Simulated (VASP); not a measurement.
# Vibrational modes of SnO₂

Cassiterite (SnO₂, space group P4₂/mnm, No. 136), a = 4.772 Å and c = 3.217 Å. The arrows show how the atoms move in three of the vibrations at the zone centre; half a period later all arrows turn round. Modes computed with PBEsol in VASP (6 × 6 × 6 k-points), at the computed lattice constants.

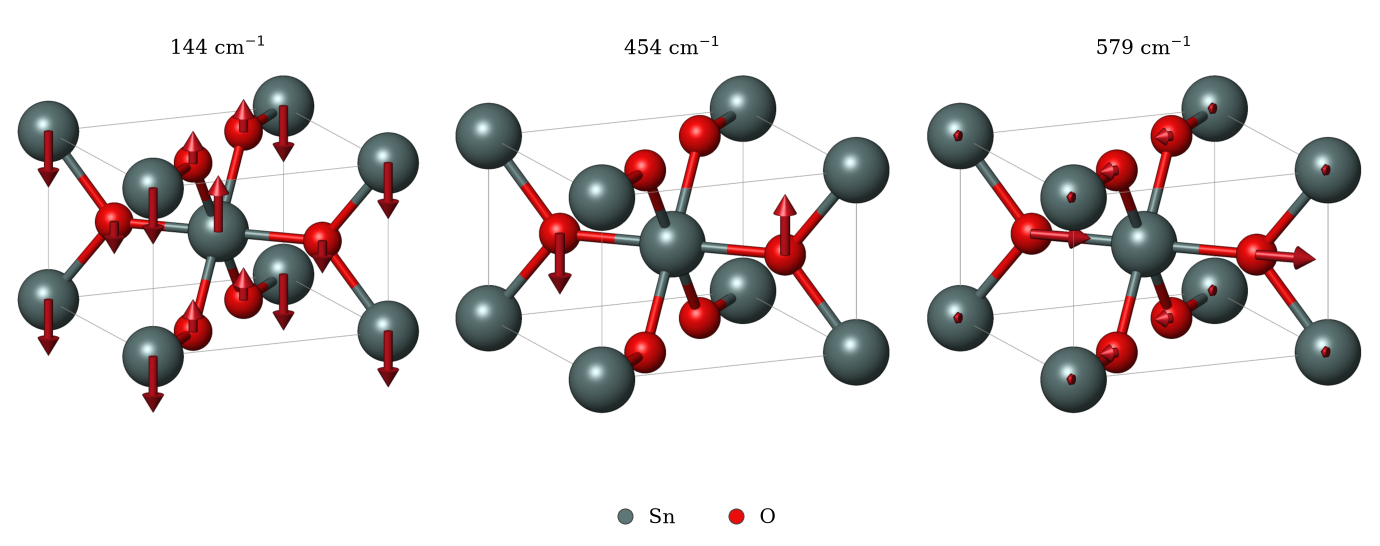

- The mode at 144 cm⁻¹: Sn has 92 % of the kinetic energy.
- The mode at 454 cm⁻¹ is twofold, so the motion can also point elsewhere; in it the Sn atoms stay at rest and the O atoms move.
- The mode at 579 cm⁻¹ is twofold, so the motion can also point elsewhere; in it O has 92 % of the kinetic energy.

Measured cost: 98 s on 8 MPI ranks of Intel Xeon Platinum 8259CL at 2.50GHz (Skylake/Cascade Lake), shared host (VASP, finite displacements, PBEsol, SnO2, 6 atoms, k-mesh 6×6×6, cutoff 520 eV).
